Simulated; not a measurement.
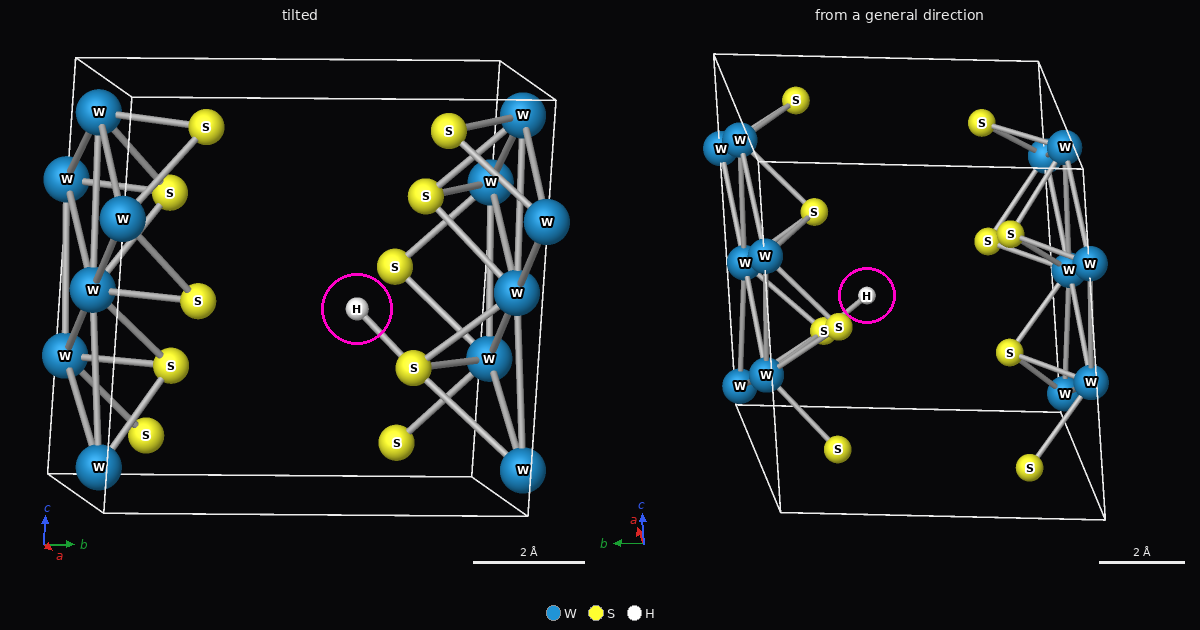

View slightly off an axis and from a general direction, drawn as a ball-and-stick model. The edges of the supercell are marked. The host is WS2, in a cell of 15 sites, and the cell carries a charge of -1. A ring marks the defect's site.

**Which defect is modelled here, and what are its neighbours?**

An interstitial hydrogen atom. It is bonded to one S at about 1.5 Å.

The atoms were relaxed in the host's cell with the program, DFT PBE, scalar-relativistic, plane waves, PAW.

Run time: the PBE relaxation behind this (16 atoms in its input) needed 16 s on 4 threads of Intel Xeon at 2.7 GHz, with a peak memory of 0.48 GiB. The machine was shared, so the time is rough. The program was a development build.
